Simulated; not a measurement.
# CH₅NOSeSi: a few steps of dynamics

What does CH₅NOSeSi do in its first 50 fs with a Langevin thermostat, with the temperature set to 300 K?

Method: PBE/6-31G*; program: unnamed code, Gaussian basis.

## 1. The relaxed structure

An earlier PBE0-D4 in a triple-zeta def2 set relaxation fixed the geometry.

SMILES `N[SiH2]C(O)=[Se]`, 10 atoms, charge 0, spin multiplicity 1.

Atoms are counted from 1 here; the program's logs count them from 0.

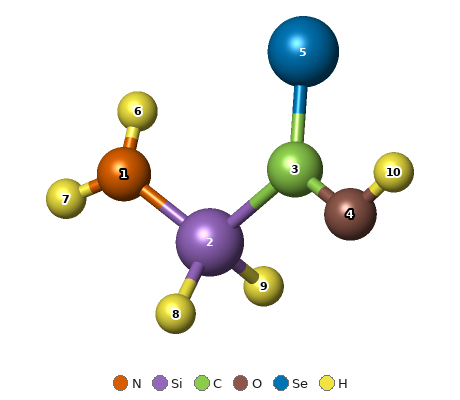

The structure; nitrogen orange, silicon purple, carbon green, oxygen brown, selenium blue, hydrogen yellow; atoms are numbered from 1 in the order of the file.

## 2. Dynamics

File in.yaml:

```yaml
crystal:
  periodic: [false, false, false]
  atoms:
    - {symbol: N, position_ang: [0.045069, 1.162060, 1.386606]}
    - {symbol: Si, position_ang: [-0.780027, 0.300228, 0.174317]}
    - {symbol: C, position_ang: [0.505328, -0.774800, -0.723356]}
    - {symbol: O, position_ang: [-0.007558, -1.797904, -1.388627]}
    - {symbol: Se, position_ang: [2.236411, -0.377007, -0.743416]}
    - {symbol: H, position_ang: [0.970998, 1.514908, 1.200908]}
    - {symbol: H, position_ang: [-0.442144, 1.689547, 2.090733]}
    - {symbol: H, position_ang: [-1.828948, -0.553297, 0.787020]}
    - {symbol: H, position_ang: [-1.412110, 1.087983, -0.923906]}
    - {symbol: H, position_ang: [0.712991, -2.251718, -1.860279]}
basis:
  gaussian: {orbitals: "6-31G*"}
magnetization: {spin_polarized: true, initial_magnetization: 0}
hamiltonian: {xc: {name: PBE}}
md: {timestep: 1 fs, n_steps: 50, ensemble: nvt_langevin, temperature: 300, initial_velocities: maxwell_boltzmann, friction: 0.01, seed: 832}
```

Launch:

```bash
dft run in.yaml --threads 4 --pin off --events-out ev --progress --plain --max-ram 10444MiB
```

The log of the run:

```text
Functional definition: PBE
  name "PBE"
  cite "Perdew, Burke & Ernzerhof, Phys. Rev. Lett. 77, 3865 (1996) doi:10.1103/PhysRevLett.77.3865"
  parent pbe
  parameter kappa = 0.804
  parameter beta = 0.06672455060314922
  exchange = pbe_x(kappa = kappa, mu = beta*pi^2/3)
  correlation = pbe_c(beta = beta)
1276 factors; their error is unknown
mean field evaluation 1: about -77843.7863 eV, gradient 5.3e1 eV
mean field evaluation 2: about -77801.9844 eV, gradient 1.0e2 eV
mean field evaluation 4: about -77854.2190 eV, gradient 1.5e1 eV
mean field evaluation 8: about -77855.2324 eV, gradient 1.1e-1 eV
mean field evaluation 16: about -77855.1360 eV, gradient 4.3e-4 eV
mean field -77855.13596817 eV, -2861.1234747235 hartree, gradient 3.1e-5 eV, S^2 0.000000; 0 other end points of the search recorded, 0 dependent functions left out
the calculation of the forces begins
reference -77855.13600405 eV, -2861.1234760422 hartree; 37, 37 occupied and 72, 72 virtual orbitals, 1276 factors
md step     0: t =     0.00 fs  T =   270.0 K  F+E_penalty+E_count = -77855.13596817 eV  E_kin = 0.349002 eV  (32 SCF iters)
these checks for a lower state are left out or cut short: starts, cluster_reference, orbital_swaps, neighbouring_geometries, increment
1276 factors; their error is unknown
mean field -77855.13423951 eV, -2861.1234111966 hartree, gradient 1.5e-5 eV, S^2 0.000000; 0 other end points of the search recorded, 0 dependent functions left out
the calculation of the forces begins
reference -77855.13427538 eV, -2861.1234125147 hartree; 37, 37 occupied and 72, 72 virtual orbitals, 1276 factors
md step     1: t =     1.00 fs  T =   256.3 K  F+E_penalty+E_count = -77855.13423951 eV  E_kin = 0.331289 eV  (34 SCF iters)
these checks for a lower state are left out or cut short: starts, cluster_reference, orbital_swaps, neighbouring_geometries, increment
1276 factors; their error is unknown
mean field evaluation 32: about -77855.0787 eV, gradient 1.2e-5 eV
mean field -77855.07873553 eV, -2861.1213714628 hartree, gradient 1.2e-5 eV, S^2 0.000000; 0 other end points of the search recorded, 0 dependent functions left out
the calculation of the forces begins
reference -77855.07877138 eV, -2861.1213727805 hartree; 37, 37 occupied and 72, 72 virtual orbitals, 1276 factors
md step     2: t =     2.00 fs  T =   215.4 K  F+E_penalty+E_count = -77855.07873553 eV  E_kin = 0.278388 eV  (35 SCF iters)
[... from here on, the SCF cycles and remarks between the steps are left out ...]
md step     3: t =     3.00 fs  T =   205.7 K  F+E_penalty+E_count = -77855.04623680 eV  E_kin = 0.265906 eV  (35 SCF iters)
md step     4: t =     4.00 fs  T =   216.6 K  F+E_penalty+E_count = -77855.06585771 eV  E_kin = 0.279958 eV  (35 SCF iters)
md step     5: t =     5.00 fs  T =   236.6 K  F+E_penalty+E_count = -77855.09848594 eV  E_kin = 0.305801 eV  (36 SCF iters)
md step     6: t =     6.00 fs  T =   230.6 K  F+E_penalty+E_count = -77855.09146071 eV  E_kin = 0.298046 eV  (35 SCF iters)
md step     7: t =     7.00 fs  T =   200.3 K  F+E_penalty+E_count = -77855.05868188 eV  E_kin = 0.258854 eV  (36 SCF iters)
md step     8: t =     8.00 fs  T =   190.5 K  F+E_penalty+E_count = -77855.05065634 eV  E_kin = 0.246188 eV  (35 SCF iters)
md step     9: t =     9.00 fs  T =   207.3 K  F+E_penalty+E_count = -77855.07161893 eV  E_kin = 0.268010 eV  (36 SCF iters)
md step    10: t =    10.00 fs  T =   193.0 K  F+E_penalty+E_count = -77855.08030281 eV  E_kin = 0.249454 eV  (35 SCF iters)
md step    11: t =    11.00 fs  T =   186.2 K  F+E_penalty+E_count = -77855.06010544 eV  E_kin = 0.240624 eV  (36 SCF iters)
md step    12: t =    12.00 fs  T =   138.5 K  F+E_penalty+E_count = -77855.02361899 eV  E_kin = 0.179080 eV  (36 SCF iters)
md step    13: t =    13.00 fs  T =   128.6 K  F+E_penalty+E_count = -77855.01197787 eV  E_kin = 0.166264 eV  (37 SCF iters)
md step    14: t =    14.00 fs  T =   144.0 K  F+E_penalty+E_count = -77855.02816958 eV  E_kin = 0.186130 eV  (36 SCF iters)
md step    15: t =    15.00 fs  T =   185.4 K  F+E_penalty+E_count = -77855.04265962 eV  E_kin = 0.239607 eV  (35 SCF iters)
md step    16: t =    16.00 fs  T =   185.0 K  F+E_penalty+E_count = -77855.04171582 eV  E_kin = 0.239090 eV  (36 SCF iters)
md step    17: t =    17.00 fs  T =   174.3 K  F+E_penalty+E_count = -77855.02511165 eV  E_kin = 0.225311 eV  (35 SCF iters)
md step    18: t =    18.00 fs  T =   165.6 K  F+E_penalty+E_count = -77855.00154302 eV  E_kin = 0.214112 eV  (34 SCF iters)
md step    19: t =    19.00 fs  T =   153.8 K  F+E_penalty+E_count = -77854.99649775 eV  E_kin = 0.198792 eV  (35 SCF iters)
md step    20: t =    20.00 fs  T =   172.2 K  F+E_penalty+E_count = -77855.00466109 eV  E_kin = 0.222623 eV  (35 SCF iters)
md step    21: t =    21.00 fs  T =   153.0 K  F+E_penalty+E_count = -77854.98995637 eV  E_kin = 0.197723 eV  (35 SCF iters)
md step    22: t =    22.00 fs  T =   129.3 K  F+E_penalty+E_count = -77854.96654924 eV  E_kin = 0.167094 eV  (35 SCF iters)
md step    23: t =    23.00 fs  T =   120.8 K  F+E_penalty+E_count = -77854.96123318 eV  E_kin = 0.156153 eV  (35 SCF iters)
md step    24: t =    24.00 fs  T =   137.3 K  F+E_penalty+E_count = -77854.96797579 eV  E_kin = 0.177462 eV  (35 SCF iters)
md step    25: t =    25.00 fs  T =   139.5 K  F+E_penalty+E_count = -77854.97720902 eV  E_kin = 0.180307 eV  (35 SCF iters)
md step    26: t =    26.00 fs  T =   147.5 K  F+E_penalty+E_count = -77854.97677858 eV  E_kin = 0.190719 eV  (34 SCF iters)
md step    27: t =    27.00 fs  T =   146.1 K  F+E_penalty+E_count = -77854.95554656 eV  E_kin = 0.188862 eV  (35 SCF iters)
md step    28: t =    28.00 fs  T =   146.2 K  F+E_penalty+E_count = -77854.93180858 eV  E_kin = 0.188950 eV  (36 SCF iters)
md step    29: t =    29.00 fs  T =   165.7 K  F+E_penalty+E_count = -77854.94501645 eV  E_kin = 0.214141 eV  (34 SCF iters)
md step    30: t =    30.00 fs  T =   201.2 K  F+E_penalty+E_count = -77854.96961889 eV  E_kin = 0.260023 eV  (34 SCF iters)
md step    31: t =    31.00 fs  T =   194.8 K  F+E_penalty+E_count = -77854.96721180 eV  E_kin = 0.251811 eV  (33 SCF iters)
md step    32: t =    32.00 fs  T =   172.4 K  F+E_penalty+E_count = -77854.95490601 eV  E_kin = 0.222882 eV  (33 SCF iters)
md step    33: t =    33.00 fs  T =   179.7 K  F+E_penalty+E_count = -77854.95142080 eV  E_kin = 0.232336 eV  (34 SCF iters)
md step    34: t =    34.00 fs  T =   205.6 K  F+E_penalty+E_count = -77854.95811579 eV  E_kin = 0.265756 eV  (34 SCF iters)
md step    35: t =    35.00 fs  T =   224.3 K  F+E_penalty+E_count = -77854.97391020 eV  E_kin = 0.289908 eV  (35 SCF iters)
md step    36: t =    36.00 fs  T =   225.6 K  F+E_penalty+E_count = -77854.97526071 eV  E_kin = 0.291589 eV  (35 SCF iters)
md step    37: t =    37.00 fs  T =   213.4 K  F+E_penalty+E_count = -77854.94646218 eV  E_kin = 0.275794 eV  (34 SCF iters)
md step    38: t =    38.00 fs  T =   203.3 K  F+E_penalty+E_count = -77854.94677914 eV  E_kin = 0.262758 eV  (33 SCF iters)
md step    39: t =    39.00 fs  T =   259.6 K  F+E_penalty+E_count = -77854.99634503 eV  E_kin = 0.335585 eV  (34 SCF iters)
md step    40: t =    40.00 fs  T =   281.3 K  F+E_penalty+E_count = -77855.00864888 eV  E_kin = 0.363547 eV  (33 SCF iters)
md step    41: t =    41.00 fs  T =   269.6 K  F+E_penalty+E_count = -77854.97526611 eV  E_kin = 0.348486 eV  (34 SCF iters)
md step    42: t =    42.00 fs  T =   267.5 K  F+E_penalty+E_count = -77854.94746064 eV  E_kin = 0.345787 eV  (35 SCF iters)
md step    43: t =    43.00 fs  T =   269.2 K  F+E_penalty+E_count = -77854.96610081 eV  E_kin = 0.347925 eV  (34 SCF iters)
md step    44: t =    44.00 fs  T =   297.1 K  F+E_penalty+E_count = -77855.01641080 eV  E_kin = 0.383981 eV  (34 SCF iters)
md step    45: t =    45.00 fs  T =   288.6 K  F+E_penalty+E_count = -77855.04002848 eV  E_kin = 0.373078 eV  (33 SCF iters)
md step    46: t =    46.00 fs  T =   289.3 K  F+E_penalty+E_count = -77855.02317569 eV  E_kin = 0.373968 eV  (34 SCF iters)
md step    47: t =    47.00 fs  T =   253.8 K  F+E_penalty+E_count = -77854.99934713 eV  E_kin = 0.328000 eV  (35 SCF iters)
md step    48: t =    48.00 fs  T =   273.9 K  F+E_penalty+E_count = -77855.02483576 eV  E_kin = 0.354088 eV  (34 SCF iters)
md step    49: t =    49.00 fs  T =   297.2 K  F+E_penalty+E_count = -77855.05637269 eV  E_kin = 0.384103 eV  (34 SCF iters)
these checks for a lower state are left out or cut short: starts, cluster_reference, orbital_swaps, neighbouring_geometries, increment
1276 factors; their error is unknown
mean field -77855.04061380 eV, -2861.1199705151 hartree, gradient 2.4e-5 eV, S^2 0.000000; 0 other end points of the search recorded, 0 dependent functions left out
the calculation of the forces begins
reference -77855.04064986 eV, -2861.1199718403 hartree; 37, 37 occupied and 72, 72 virtual orbitals, 1276 factors
1276 factors; their error is unknown
mean field evaluation 416: about -77854.2101 eV, gradient 1.5e1 eV
mean field -77855.04061380 eV, -2861.1199705151 hartree, gradient 2.4e-5 eV, S^2 0.000000; 1 other end points of the search recorded, 0 dependent functions left out
the calculation of the forces begins
reference -77855.04064986 eV, -2861.1199718403 hartree; 37, 37 occupied and 72, 72 virtual orbitals, 1276 factors
md step    50: t =    50.00 fs  T =   287.5 K  F+E_penalty+E_count = -77855.04061380 eV  E_kin = 0.371602 eV  (34 SCF iters)
Total energy: -77855.04064986 eV, -2861.1199718403 hartree
Atom 0 at     0.028792     1.076787     1.528986 Å, force    -0.026319     0.194810     1.342102 eV/Å
Atom 1 at    -0.791150     0.257391     0.265493 Å, force    -0.669686     0.640607    -0.325151 eV/Å
Atom 2 at     0.451095    -0.644997    -0.837747 Å, force     0.704097    -0.786706     0.273246 eV/Å
Atom 3 at    -0.046802    -1.665340    -1.543614 Å, force    -0.102769    -0.201662    -0.638299 eV/Å
Atom 4 at     2.228480    -0.338997    -0.795510 Å, force     0.043152     0.300712    -0.084762 eV/Å
Atom 5 at     0.891693     1.656267     1.481935 Å, force    -0.852295    -0.627723    -0.093797 eV/Å
Atom 6 at    -0.412447     1.034458     2.473402 Å, force     0.656982     0.183371    -0.821467 eV/Å
Atom 7 at    -1.871594    -0.672767     0.842241 Å, force     0.572737     0.329212    -0.127842 eV/Å
Atom 8 at    -1.478550     1.197563    -0.716002 Å, force     0.010489    -0.248057     0.107963 eV/Å
Atom 9 at     0.704873    -2.062144    -2.084246 Å, force    -0.336389     0.215436     0.368006 eV/Å
Dipole moment:    -0.178611    -0.038253     0.196026 e Å
```

It took 1.8 min on 4 threads of Arm Neoverse V1, shared host.

## 3. Frames and traces

Every 4 steps, with energies from the start:

```
time (fs)  T (K)  potential (meV)  Si2–C3 (Å)
      0.0    270              0.0       1.901
      4.0    217             70.1       1.921
      8.0    190             85.3       1.943
     12.0    139            112.3       1.960
     16.0    185             94.3       1.967
     20.0    172            131.3       1.977
     24.0    137            168.0       1.997
     28.0    146            204.2       2.020
     32.0    172            181.1       2.030
     36.0    226            160.7       2.022
     40.0    281            127.3       1.997
     44.0    297            119.6       1.950
     48.0    274            111.1       1.907
```

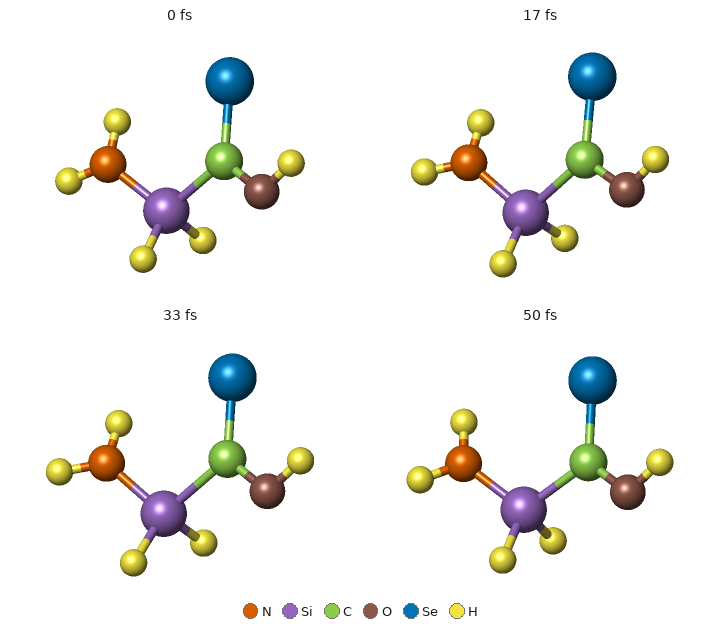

Four frames; sticks are those of the first frame.

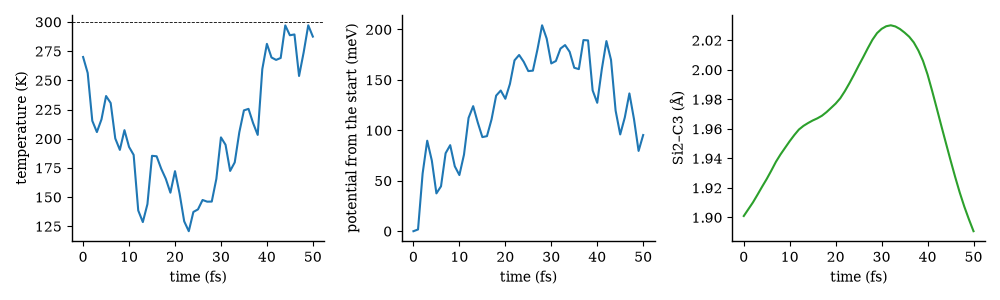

Temperature (the set value dashed), potential energy and the bond that swings most.

Positions (Å) and forces (eV/Å) at 50.0 fs:

```xyz
10

N     0.029    1.077    1.529   -0.026    0.195    1.342
Si   -0.791    0.257    0.265   -0.670    0.641   -0.325
C     0.451   -0.645   -0.838    0.704   -0.787    0.273
O    -0.047   -1.665   -1.544   -0.103   -0.202   -0.638
Se    2.228   -0.339   -0.796    0.043    0.301   -0.085
H     0.892    1.656    1.482   -0.852   -0.628   -0.094
H    -0.412    1.034    2.473    0.657    0.183   -0.821
H    -1.872   -0.673    0.842    0.573    0.329   -0.128
H    -1.479    1.198   -0.716    0.010   -0.248    0.108
H     0.705   -2.062   -2.084   -0.336    0.215    0.368
```

## 4. What came out

```
                         quantity                          value
                           length             50 steps of 1.0 fs
temperature, first and last frame                     270, 287 K
         temperature, second half  mean 227 K, from 139 to 297 K
           swing of the potential                        204 meV
                  range of Si2–C3               1.891 to 2.030 Å
```

In words: The temperature starts at 270 K and ranges from 121 to 297 K; in so small a system it swings widely. Si2–C3 swings most, by 0.14 Å; no bond breaks. A run of 50 fs gives no averages.
